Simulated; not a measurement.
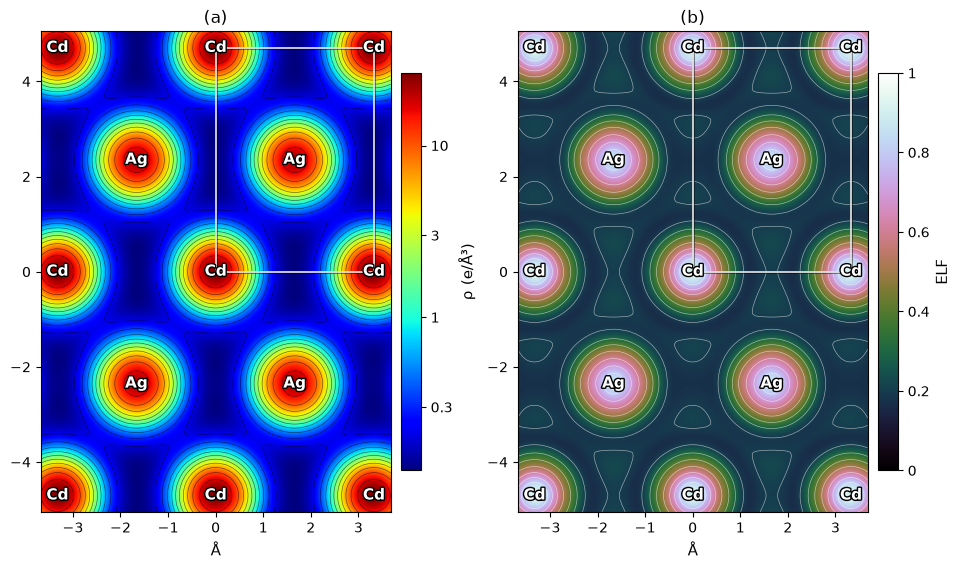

CdAg. (a) valence pseudo-density; (b) ELF on the (011) plane of the conventional cell.

Space group Pm-3m; computed pressure about 5 GPa in this cell; computed without spin polarisation.

Level of theory: DFT PBE, scalar-relativistic, plane waves, PAW.

What do the fields say about this system?

- The section cuts through Cd and Ag sites.
- Cd–Ag (2.88 Å): ρ is about 0.22 e/Å³ halfway; the ELF is about 0.20 at the midpoint: no localised pair shows between them.
- Between the atoms the lowest density in this plane is 0.13 e/Å³.
- The features right at Cd and Ag lie inside the PAW spheres, where the map follows smoothed inner orbitals and isn't to be read closely.

Metal or insulator at this level of theory?

It is metallic or semimetallic at this level of theory: no gap opens.

Run time: the PBE single point behind this (2 atoms in its input) took 9.1 s (wall time) on one thread of Arm Neoverse N1, with a peak memory of 0.36 GiB. The host was shared, and the program was a development build.
